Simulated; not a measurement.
# KF: thermal expansion from first principles

Carobbiite (KF) in the cubic space group Fm3̄m, with a = 5.347 Å. Computed with PBE+D3(BJ) phonons in the quasi-harmonic approximation.

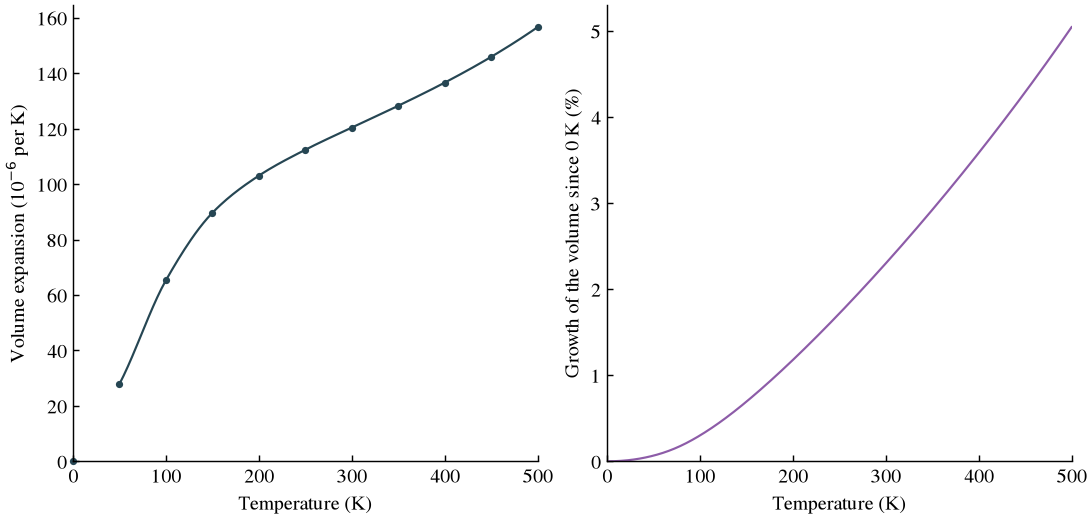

At 300 K the volume grows by 120.4 × 10⁻⁶ per kelvin, which is 40.1 × 10⁻⁶ for a length. From 0 to 500 K the volume grows by 5.04 % in all. These are quasi-harmonic values: phonons at several volumes, no other anharmonic effects.

Measured cost of this study's runs, whether or not they are used above (unnamed code, PBE+D3(BJ), KF, 2 atoms, k-mesh 8×8×8), all on 4 threads of Arm Neoverse N1, shared host:

| run | cutoff | q-mesh | wall time |
| --- | --- | --- | --- |
| cell relaxation | 420 eV | – | 3.8 s |
| DFPT phonons and thermal expansion | 487.2 eV | 4×4×4 | 19 min |
